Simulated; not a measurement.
# An interface of Ir on Si

Aim: for Si, relax bulk Ir, then strain Ir to the base's plane.

Program: an electronic-structure code. Level of theory: DFT PBE, scalar-relativistic, plane waves, PAW. These are calculated values, not measurements.

**The experiment to reproduce.**

Iridium (fcc metal, Fm-3m): electronic spectra and dielectric response

Iridium is a face-centred cubic metal held together largely by a broad, partly filled 5d band that crosses the Fermi level, so its low-energy optical response joins free-carrier and interband parts. Reflectivity of a sputtered polycrystalline film on oxidised silicon at room temperature, analysed by Kramers–Kronig transformation and Drude–Lorentz fitting, gives a bound-charge dielectric constant at zero frequency of 48 ± 10 [3]. This excludes the Drude term and corresponds to the interband part of a calculated response. Because the crystal is cubic, the film gives the same optical information as a single crystal [3]. The interband absorption peaks include those at 1.0, 1.9, 3.1 and 4.2 eV; they are assigned to transitions from occupied to empty 5d bands with the help of a calculated density of states [3].

Valence-band photoemission on iridium powder places the d-band centre at −3.99 eV relative to the Fermi level [4]. The spectrum samples occupied states only, so a centre taken over the whole d band would lie higher.

The empty 5d states appear at the L₃ edge. The fitted white-line maximum of a powder at room temperature is at 11218.1 ± 0.1 eV [1], while the first derivative for a metal foil gives a threshold of 11215.8 eV [2]. The two mark different points of the edge and need not coincide.

For the metallic component of the 4f₇/₂ and 4f₅/₂ core levels, photoemission gives about 61.0 and 64.0 eV in an anodised Ir(Ni) film on glassy carbon [5], and 60.8 and 63.8 eV in a partly oxidised film grown by atomic layer deposition on NiO/Ni/ZrO₂/n-Si [6]. The spin-orbit splitting is 3.0 eV in both.

Sources

[1] "Spin-Orbit Coupling in Iridium-Based 5d Compounds Probed by X-ray Absorption Spectroscopy" (2012, arXiv:1205.6540)
[2] "Iridium Single Atoms to Nanoparticles: Nurturing the Local Synergy with Cobalt‐Oxide Supported Palladium Nanoparticles for Oxygen Reduction Reaction" (2024, doi:10.1002/advs.202404076)
[3] "Dielectric constants of Ir, Ru, Pt, and IrO2: Contributions from bound charges" (2006, arXiv:cond-mat/0607027)
[4] "Sub-10-nm-sized Au@AuxIr1−x metal-core/alloy-shell nanoparticles as highly durable catalysts for acidic water splitting" (2024, doi:10.1093/nsr/nwae056)
[5] "Oxygen Evolution Reaction at IrO2/Ir(Ni) Film Electrodes Prepared by Galvanic Replacement and Anodization: Effect of Precursor Ni Film Thickness" (2019, doi:10.3390/molecules24112095)
[6] "Atomically dispersed iridium catalysts on silicon photoanode for efficient photoelectrochemical water splitting" (2023, doi:10.1038/s41467-023-36335-0)

The values used for the comparison:

“Phase stability and electronic structure of iridium metal at the megabar range”, 2019, pmc:6586894 reports, for a powder of Ir: lattice constant a 3.837 ± 0.001 Å.

The results are compared with them further down.

**1. The structure to begin with**

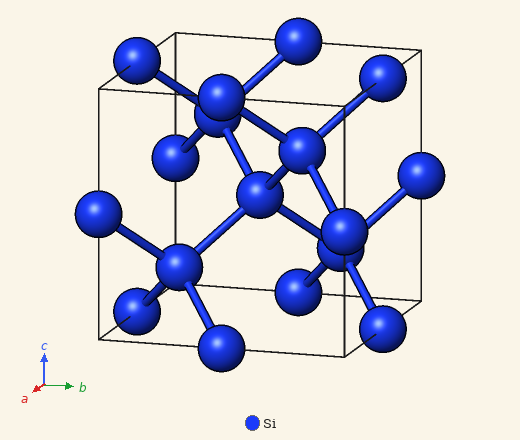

Start, viewed slightly off an axis; silicon blue. The cell drawn here is the conventional one.

Structure file:

```cif
data_structure
_symmetry_space_group_name_H-M 'P 1'
_symmetry_Int_Tables_number 1
_cell_length_a 3.8679
_cell_length_b 3.8679
_cell_length_c 3.8679
_cell_angle_alpha 60.000
_cell_angle_beta 60.000
_cell_angle_gamma 60.000
_cell_volume 40.92
loop_
_atom_site_label
_atom_site_type_symbol
_atom_site_fract_x
_atom_site_fract_y
_atom_site_fract_z
_atom_site_occupancy
Si1 Si 0.75000 0.75000 0.75000 1
Si2 Si 0.50000 0.50000 0.50000 1
```

It goes back to an entry of the Materials Project.

This cell was relaxed beforehand with the same method: volume 20.46 Å³/atom, gap on the mesh 0.65 eV.

**2. The second crystal, Ir**

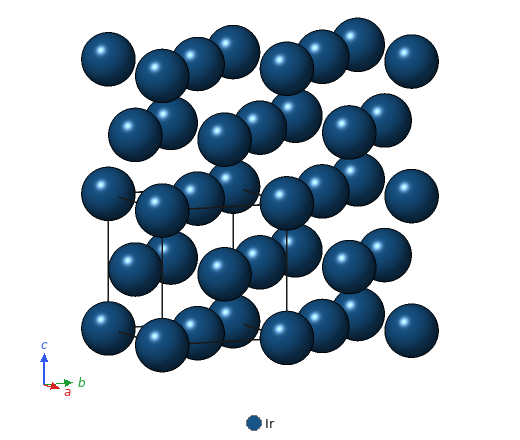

Bulk Ir as given (iridium blue).

**3. Probe: one point at the start (Ir)**

File input.yaml:

```yaml
crystal:
  lattice:
    - [0.0, 1.92696467, 1.92696467]
    - [1.92696467, 0.0, 1.92696467]
    - [1.92696467, 1.92696467, 0.0]
  atoms:
    - { symbol: Ir, position: [0.0, 0.0, 0.0] }
basis:
  ecutwfc: 420
kpoints:
  mp_grid: { grid: [8, 8, 8] }
hamiltonian:
  xc: pbe
scf:
  occupations: { method: gaussian, width: 0.1 }
output:
  forces: true
  stress: true
  eigenvalues: true
```

Launch:

```
> dft run input.yaml --threads 4 --pin off --max-ram 8192MiB --backend cpu --events-out ev --progress --plain --runs-dir out
```

The log of the run, cut to the lines that bear on the results:

```text
[...]
SCF converged after 6 iterations
Free energy (F): -11935.236322 eV
[...]
E sigma→0 (E₀):  -11935.231952 eV
Entropy (-TS):   -0.008741 eV (-8.741 meV/atom)
Fermi energy:    25.511861 eV
[...]
--- Forces (eV/Å), atoms counted from 1 ---
  atom   1  Ir    -0.00000000    -0.00000000     0.00000000
[...]
--- Stress (GPa, compression-positive) ---
        6.061215      -0.000000       0.000000
       -0.000000       6.061215       0.000000
        0.000000       0.000000       6.061215
  P = ⅓ Tr σ = 6.0612 GPa (60.612 kbar)
--- Band table (eV; the first three rows and the last of 29) ---
  k-point 0: bands = ["-67.3717", "-23.8681", "-23.8681", "-23.8681", "14.4534", "21.6353", "21.6353", "21.6353", "24.2918", "24.2918", "39.0777", "44.5482", "44.5482"]
[...]
```

Run time: 0.25 s. Hardware: 4 threads of Arm Neoverse V2, shared host; peak memory 0.24 GiB.

Read-out: pressure 6.1 GPa, largest force 0.00 eV/Å, gap on this mesh none (metal). The gap decides the next run's mesh: 18×18×18 points.

**4. Full relaxation (Ir)**

input.yaml: that of step 3 with these lines changed.

```diff
@@ -10,3 +10,3 @@
 kpoints:
-  mp_grid: { grid: [8, 8, 8] }
+  mp_grid: { grid: [18, 18, 18] }
 hamiltonian:
@@ -19 +19,10 @@
   eigenvalues: true
+  write_density: true
+  write_potential: true
+  elf: true
+  volumetric_format: npy
+relax:
+  adjacent_minimum: "off"
+  f_tol: 0.005
+  max_steps: 80
+  cell: { stress_tol: 0.05 }
```

Launch:

```
> dft run input.yaml --threads 4 --pin off --max-ram 8192MiB --backend cpu --events-out ev --progress --plain --runs-dir out
```

The log of the run:

```text
Warning: RAYON_NUM_THREADS=4 ignored (pool sized by the plan → 4); use --threads N
Engine: dft, aarch64-unknown-linux-gnu
Pseudopotentials: kind: paw
Pseudopotential: Ir, paw, valence charge 17, recommended cutoff 420 eV (normal), Ir.paw
Functional definition: PBE
  parameter kappa = 0.804
  parameter beta = 0.06672455060314922
  exchange = pbe_x(kappa = kappa, mu = beta*pi^2/3)
  correlation = pbe_c(beta = beta)
Crystal: 1 atoms, lattice volume = 14.310 Å³
Basis set: ecut = 420 eV, 283 PW (Γ), exchange–correlation on 40×40×40 points (8 copies of the dense FFT grid, shifted against one another)
Bands: 13, of which v1, the nominal top of the filled ones, is band 9 counted from 1 (8 counted from 0)
Symmetry: 48 space group operations
Space group: Fm-3m (ITA 225), of the structure as read, at distance tolerance 2.4e-5 Å
k-points: 195 of 5832
Non-local potential: Ir, projectors of the file, l = 0: 3, l = 1: 2, l = 2: 2, l = 3: 1
PAW form: soft (Blöchl's): semilocal exchange-correlation on the pseudo side does not see the compensation charge
PAW one-centre angular grid: Ir, 590 points (default); XC on 64 Gauss nodes
Initial density: superposition of atomic densities (neutral atoms: chi_scale 0, normalization atom), corrected by the library's trained network
Initial wavefunctions: pseudopotential atomic-orbital guess
Functional: x = pbe(κ = 0.804, μ = 0.2195149727645171), c = pbe(β = 0.06672455060314922)
SCF iter   1: F=—  HF=-11935.309742 eV  |F-HF|=—  |Δ(HF+E_count)|=         —  Δρ=3.94e-3  dr2=2.95e-4  ethr=1.77e-3  ⟨swp⟩=5.0  Hψ=12802  notcnv=0
preconditioner: auto → none  [metal: Δε(μ)=0.011 eV  Ē_g=14.094 eV  σ=0.100 eV  W_gap=0.06  n_scr=0 (ndim 8)  ℏωp=29.4 eV  f_vac=0.000  D(μ)=1.03/eV (n_scr^D=14)]
SCF iter   2: F=—  HF=-11935.310421 eV  |F-HF|=—  |Δ(HF+E_count)|=   6.79e-4  Δρ=2.04e-3  dr2=8.13e-5  ethr=1.73e-6  ⟨swp⟩=2.4  Hψ=5298  notcnv=0
SCF iter   3: F=—  HF=-11935.310727 eV  |F-HF|=—  |Δ(HF+E_count)|=   3.06e-4  Δρ=4.55e-4  dr2=2.59e-5  ethr=4.78e-7  ⟨swp⟩=2.0  Hψ=3365  notcnv=0
SCF iter   4: F=—  HF=-11935.310720 eV  |F-HF|=—  |Δ(HF+E_count)|=   6.64e-6  Δρ=9.04e-5  dr2=9.70e-7  ethr=1.53e-7  ⟨swp⟩=2.3  Hψ=3463  notcnv=0
iter 5 did not close the SCF: its close was put off for the readings that it lacked (scf_convergence_deferred on its scf_iter line)
SCF iter   5: F=-11935.310720 eV  HF=-11935.310720 eV  |F-HF|=3.02e-8  |Δ(HF+E_count)|=   2.87e-7  Δρ=2.91e-5  dr2=7.12e-8  ethr=5.71e-9  ⟨swp⟩=2.4  Hψ=3222  notcnv=0
SCF iter   6: F=-11935.310720 eV  HF=-11935.310720 eV  |F-HF|=1.24e-10  |Δ(HF+E_count)|=   1.30e-8  Δρ=1.32e-6  dr2=1.76e-10  ethr=4.19e-10  ⟨swp⟩=6.2  Hψ=13318  notcnv=0
SCF 1 converged in 6 iterations: F = -11935.310720 eV  dr2 = 1.76e-10
relax step   1: F+E_penalty+E_count = -11935.31071983 eV  Δ(F+E_penalty+E_count) = +0.000e0 eV  max|allowed force component| = 0.000e0 eV/Å  Δτ_max = 0.0000 Å  P = +4.654 GPa  Ω = 14.310 Å³  (6 SCF iters, dr2 threshold 1.00e-7 eV, accepted)
Crystal: 1 atoms, lattice volume = 14.837 Å³
Initial density: handed on by an earlier stage of this run
Initial wavefunctions: those handed on with the density
iter 1 solved again at ethr=1.11e-6 eV; its pass at ethr=3.10e-3 eV (dr2=1.88e-4 eV) is discarded
SCF iter   1: F=—  HF=-11935.304939 eV  |F-HF|=—  |Δ(HF+E_count)|=         —  Δρ=1.65e-3  dr2=2.64e-4  ethr=1.11e-6  ⟨swp⟩=2.0  Hψ=17793  notcnv=0
preconditioner: auto → none  [metal: Δε(μ)=0.005 eV  Ē_g=13.670 eV  σ=0.100 eV  W_gap=0.03  n_scr=8 (ndim 8)  ℏωp=28.9 eV  f_vac=0.000  D(μ)=1.11/eV (n_scr^D=14)]
SCF iter   2: F=—  HF=-11935.304903 eV  |F-HF|=—  |Δ(HF+E_count)|=   3.57e-5  Δρ=6.86e-4  dr2=1.88e-5  ethr=1.11e-6  ⟨swp⟩=2.0  Hψ=3487  notcnv=0
SCF iter   3: F=—  HF=-11935.304910 eV  |F-HF|=—  |Δ(HF+E_count)|=   6.77e-6  Δρ=3.11e-4  dr2=3.81e-6  ethr=1.11e-7  ⟨swp⟩=1.2  Hψ=2758  notcnv=0
SCF iter   4: F=-11935.304913 eV  HF=-11935.304913 eV  |F-HF|=1.94e-9  |Δ(HF+E_count)|=   3.11e-6  Δρ=1.42e-5  dr2=8.32e-9  ethr=5.88e-10  ⟨swp⟩=6.0  Hψ=14155  notcnv=0
SCF 2 converged in 4 iterations: F = -11935.304913 eV  dr2 = 8.32e-9
relax step   2: F+E_penalty+E_count = -11935.30491334 eV  Δ(F+E_penalty+E_count) = +5.806e-3 eV  max|allowed force component| = 0.000e0 eV/Å  Δτ_max = 0.0000 Å  P = -7.572 GPa  Ω = 14.837 Å³  energy of the carried Pulay correction = -2.736e-4 eV  (4 SCF iters, dr2 threshold 1.00e-7 eV, rejected (line search))
Crystal: 1 atoms, lattice volume = 14.506 Å³
iter 1 solved again at ethr=7.56e-7 eV; its pass at ethr=3.10e-3 eV (dr2=1.29e-4 eV) is discarded
SCF iter   1: F=—  HF=-11935.313305 eV  |F-HF|=—  |Δ(HF+E_count)|=         —  Δρ=1.04e-3  dr2=1.03e-4  ethr=7.56e-7  ⟨swp⟩=1.4  Hψ=16780  notcnv=0
preconditioner: auto → none  [metal: Δε(μ)=0.009 eV  Ē_g=13.931 eV  σ=0.100 eV  W_gap=0.05  n_scr=0 (ndim 8)  ℏωp=29.2 eV  f_vac=0.000  D(μ)=1.06/eV (n_scr^D=14)]
SCF iter   2: F=—  HF=-11935.313287 eV  |F-HF|=—  |Δ(HF+E_count)|=   1.81e-5  Δρ=4.21e-4  dr2=6.81e-6  ethr=6.07e-7  ⟨swp⟩=2.1  Hψ=3399  notcnv=0
SCF iter   3: F=—  HF=-11935.313288 eV  |F-HF|=—  |Δ(HF+E_count)|=   9.86e-7  Δρ=1.90e-4  dr2=1.37e-6  ethr=4.01e-8  ⟨swp⟩=1.1  Hψ=2755  notcnv=0
SCF iter   4: F=—  HF=-11935.313289 eV  |F-HF|=—  |Δ(HF+E_count)|=   1.54e-6  Δρ=8.31e-6  dr2=3.46e-9  ethr=8.06e-9  ⟨swp⟩=1.9  Hψ=3281  notcnv=0
SCF iter   5: F=—  HF=-11935.313289 eV  |F-HF|=—  |Δ(HF+E_count)|=   2.22e-9  Δρ=6.50e-7  dr2=4.74e-11  ethr=2.04e-11  ⟨swp⟩=2.2  Hψ=3964  notcnv=0
SCF iter   6: F=-11935.313289 eV  HF=-11935.313289 eV  |F-HF|=3.64e-12  |Δ(HF+E_count)|=  1.64e-11  Δρ=5.00e-8  dr2=1.87e-13  ethr=1.00e-12  ⟨swp⟩=5.0  Hψ=9295  notcnv=0
SCF 3 converged in 6 iterations: F = -11935.313289 eV  dr2 = 1.87e-13
relax step   3: F+E_penalty+E_count = -11935.31328940 eV  Δ(F+E_penalty+E_count) = -2.570e-3 eV  max|allowed force component| = 0.000e0 eV/Å  Δτ_max = 0.0000 Å  P = -0.215 GPa  Ω = 14.506 Å³  energy of the carried Pulay correction = -1.030e-4 eV  (6 SCF iters, accepted)
Crystal: 1 atoms, lattice volume = 14.497 Å³
iter 1 solved again at ethr=3.29e-10 eV; its pass at ethr=3.10e-3 eV (dr2=5.59e-8 eV) is discarded
SCF iter   1: F=—  HF=-11935.313300 eV  |F-HF|=—  |Δ(HF+E_count)|=         —  Δρ=2.74e-5  dr2=6.83e-8  ethr=3.29e-10  ⟨swp⟩=2.2  Hψ=16364  notcnv=0
preconditioner: auto → none  [metal: Δε(μ)=0.009 eV  Ē_g=13.939 eV  σ=0.100 eV  W_gap=0.05  n_scr=0 (ndim 8)  ℏωp=29.3 eV  f_vac=0.000  D(μ)=1.06/eV (n_scr^D=14)]
SCF iter   2: F=-11935.313300 eV  HF=-11935.313300 eV  |F-HF|=2.98e-9  |Δ(HF+E_count)|=   3.51e-7  Δρ=1.14e-5  dr2=5.01e-9  ethr=3.29e-10  ⟨swp⟩=6.9  Hψ=11476  notcnv=0
SCF 4 converged in 2 iterations: F = -11935.313300 eV  dr2 = 5.01e-9
relax step   4: F+E_penalty+E_count = -11935.31330002 eV  Δ(F+E_penalty+E_count) = -1.062e-5 eV  max|allowed force component| = 0.000e0 eV/Å  Δτ_max = 0.0000 Å  P = -0.006 GPa  Ω = 14.497 Å³  energy of the carried Pulay correction = -9.841e-5 eV  (2 SCF iters, dr2 threshold 1.00e-7 eV, accepted)
Initial wavefunctions: pseudopotential atomic-orbital guess (no wavefunctions were taken with the density)
iter 1 solved again at ethr=2.94e-8 eV; its pass at ethr=3.10e-3 eV (dr2=5.00e-6 eV) is discarded
SCF iter   1: F=—  HF=-11935.313392 eV  |F-HF|=—  |Δ(HF+E_count)|=         —  Δρ=4.31e-5  dr2=3.93e-8  ethr=2.94e-8  ⟨swp⟩=3.0  Hψ=19465  notcnv=0
SCF iter   2: F=—  HF=-11935.313394 eV  |F-HF|=—  |Δ(HF+E_count)|=   1.40e-6  Δρ=2.08e-5  dr2=8.40e-9  ethr=2.31e-10  ⟨swp⟩=2.5  Hψ=3951  notcnv=0
SCF iter   3: F=—  HF=-11935.313394 eV  |F-HF|=—  |Δ(HF+E_count)|=   5.37e-9  Δρ=2.56e-6  dr2=7.46e-10  ethr=4.94e-11  ⟨swp⟩=2.7  Hψ=3686  notcnv=0
SCF iter   4: F=—  HF=-11935.313394 eV  |F-HF|=—  |Δ(HF+E_count)|=  1.78e-10  Δρ=6.53e-7  dr2=1.63e-11  ethr=4.39e-12  ⟨swp⟩=2.4  Hψ=3827  notcnv=0
SCF iter   5: F=-11935.313394 eV  HF=-11935.313394 eV  |F-HF|=7.28e-12  |Δ(HF+E_count)|=  1.27e-11  Δρ=7.06e-8  dr2=2.24e-13  ethr=1.00e-12  ⟨swp⟩=4.6  Hψ=8539  notcnv=0
SCF 5 converged in 5 iterations: F = -11935.313394 eV  dr2 = 2.24e-13
relax step   5: F+E_penalty+E_count = -11935.31339384 eV  Δ(F+E_penalty+E_count) = -9.382e-5 eV  max|allowed force component| = 0.000e0 eV/Å  Δτ_max = 0.0000 Å  P = -0.018 GPa  Ω = 14.497 Å³  stress off target by 1.82e-2 GPa  SCF on the basis re-selected at this cell (its energy is not comparable with the rows above)  (5 SCF iters)
basis re-selected at this cell: Δ(F+E_penalty+E_count) = -9.382e-5 eV, ΔP = -0.013 GPa vs the last step (what re-selecting the basis moved, of the pressure what is left beyond the Pulay correction that the steps carried, after the strain that the cell walked since its last selection, with what the two solves' SCF thresholds leave and, on support functions, any second-order correction that the steps lacked; it is no measure of the basis error at this ecutwfc). This SCF's stress stands 1.82e-2 GPa from its target on what of the cell is left free (relax.cell.stress_tol is 5.00e-2 GPa) and its largest allowed force component is 0.00e0 eV/Å (relax.f_tol is 5.00e-3 eV/Å): within both
SCF converged after 5 iterations
Free energy (F): -11935.313394 eV
Harris-Foulkes:  -11935.313394 eV  (|F-HF|=7.28e-12)
Internal energy: -11935.308092 eV  (E = F + TS)
E sigma→0 (E₀):  -11935.310743 eV
Entropy (-TS):   -0.005302 eV (-5.302 meV/atom)
Fermi energy:    25.077074 eV
--- Per-component energies (eV) ---
  E_band       = -93.845096
  E_kinetic    = 622.430251
  E_local      = -1091.709361  (includes V_loc(G=0)·N_el)
  E_nonlocal   = 72.521791
  E_hartree    = 417.298118
  E_xc         = -267.838559
  E_vxc        = -299.924771  (∫ρ·V_xc dr)
  E_paw        = -9223.323659  (= ΣΔE_a)
  E_vpaw       = -231.759285  (= ΣTr[D̂ρ^β])
  E_aug_tail   = 0.000054  (compensation charges beyond the density's cutoff)
  E_ewald      = -2464.686726
  E_smearing   = -0.005302  (= −TS)
  E_closure    = 0.000000  (closes the sum)
  Σ components = -11935.313394   (vs F -11935.313394, Δ=0.00e0)
--- Forces (eV/Å), atoms counted from 1 ---
  atom   1  Ir    -0.00000000     0.00000000     0.00000000
  max |Σ_I F_I| component: 4.11e-33 eV/Å
--- Stress (GPa, compression-positive) ---
       -0.018239      -0.000000      -0.000000
       -0.000000      -0.018239      -0.000000
       -0.000000       0.000000      -0.018239
  P = ⅓ Tr σ = -0.0182 GPa (-0.182 kbar)
--- Band table (eV; the first three rows and the last of 195) ---
  k-point 0: bands = ["-67.7587", "-24.2655", "-24.2655", "-24.2655", "14.1762", "21.2969", "21.2969", "21.2969", "23.8888", "23.8888", "38.7150", "44.0915", "44.0915"]
  k-point 1: bands = ["-67.7570", "-24.2882", "-24.2686", "-24.2686", "14.3111", "21.2251", "21.3548", "21.3548", "23.8511", "23.8511", "38.9465", "43.4451", "44.3137"]
  k-point 2: bands = ["-67.7519", "-24.3531", "-24.2776", "-24.2776", "14.7019", "21.0408", "21.5063", "21.5063", "23.7690", "23.7690", "39.5832", "42.1205", "44.9619"]
  k-point 194: bands = ["-67.6805", "-24.7801", "-24.7082", "-24.5412", "18.9272", "19.8467", "20.8666", "23.4080", "26.4747", "33.0047", "33.2215", "34.5067", "38.0566"]
--- Relaxed structure (4 steps of the walk, 3 accepted, 1 SCFs on fresh bases) ---
  F+E_penalty+E_count = -11935.31339384 eV   max|allowed force component| = 0.000e0 eV/Å   (the final SCF, on the basis selected at the relaxed cell)
  cell:  # Å, volume = 14.4975 Å³
    - [1.0190744065791183e-34, 1.9353263088468526, 1.9353263088468526]
    - [1.9353263088468526, -8.21628740304414e-34, 1.9353263088468526]
    - [1.9353263088468526, 1.9353263088468526, -7.197212996465021e-34]
  atoms:
    - { symbol: Ir, position: [0.0, 0.0, 0.0] }
```

Wall time 2.9 s (4 threads of Arm Neoverse V2, shared host); peak memory 0.31 GiB.

The steps of the relaxation:

| step | E - E(step 1) (eV/cell) | largest force component (eV/Å) | pressure (GPa) | volume (Å³) |
| --- | --- | --- | --- | --- |
| 1 | 0.0000 | 0.0000 | 4.65 | 14.31 |
| 2 | 0.0058 | 0.0000 | -7.57 | 14.84 |
| 3 | -0.0026 | 0.0000 | -0.22 | 14.51 |
| 4 | -0.0026 | 0.0000 | -0.01 | 14.50 |
| 5 | -0.0027 | 0.0000 | -0.02 | 14.50 |

Step 1 is the start. Step 5 repeats the geometry before it on a plane-wave basis chosen anew for that cell, so its energy need not be comparable with the rows above. Step 2 was tried and not accepted.

Lengths and angles in the start's conventional setting:

|  | before | after | change |
| --- | --- | --- | --- |
| a (Å) | 3.854 | 3.871 | +0.4 % |
| b (Å) | 3.854 | 3.871 | +0.4 % |
| c (Å) | 3.854 | 3.871 | +0.4 % |
| volume (Å³/atom) | 14.31 | 14.50 | +1.3 % |
| shortest distance (Å) | 2.725 | 2.737 | +0.4 % |
| space group (0.01 Å) | Fm-3m | Fm-3m | same |

The run keeps the 48 symmetry operations of the start, so it could not have lowered the symmetry.

Axes a, b and c in the maps are those of this run's conventional cell (a, b, c = 3.871, 3.871, 3.871 Å).

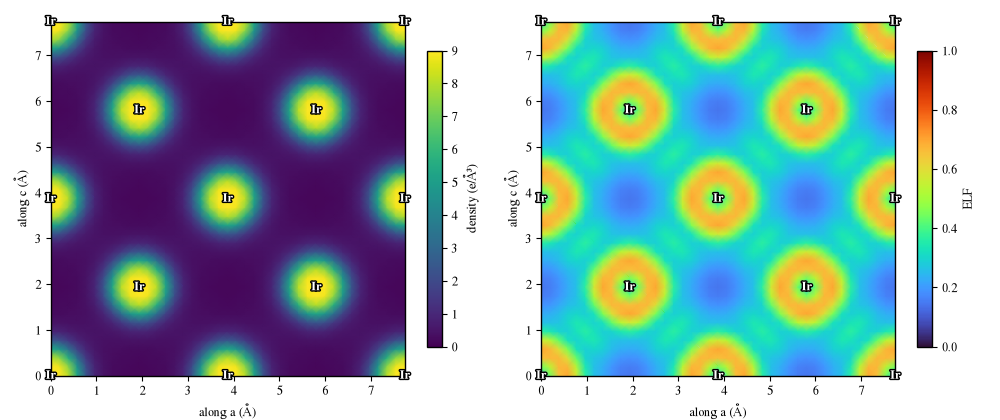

Density (left) and ELF (right) in a lattice plane of the grid's cell (edges 3.87 and 3.87 Å, at 0.000 of the third edge), which holds Ir. Only atoms in the plane are labelled. Both are smooth fields of the valence electrons: close to the nuclei they are not physical.

(Part 1 of 2 ends here.)
